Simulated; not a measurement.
# Phonon branches of KBr

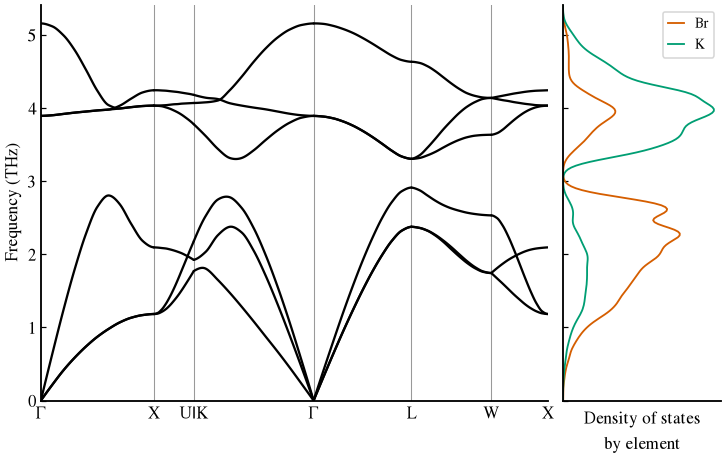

KBr in the cubic space group Fm3̄m; a = 6.372 Å. Frequencies computed with LDA by density-functional perturbation theory on 4 × 4 × 4 wavevectors, at the computed lattice constants. The density of states beside it is slightly smoothed.

With two atoms in the primitive cell there are six branches, three of them acoustic. The top of the dispersion is 5.16 THz, reached at Γ. Between 2.91 and 3.31 THz there are no modes; this gap parts the acoustic from the optical branches on these lines. The density of states peaks near 3.96 THz; half of all modes lie below 2.91 THz. Close to Γ the long-range electric field of the longitudinal optical vibrations matters: towards X the highest mode starts at 5.16 THz, while without that field no zone-centre mode would lie above 3.90 THz.

The run (DFPT phonons, LDA, KBr, 2 atoms, k-mesh 8×8×8, cutoff 420 eV, q-mesh 4×4×4) took 51 s on 4 threads of Intel Xeon Platinum 8488C (Sapphire Rapids), shared host.
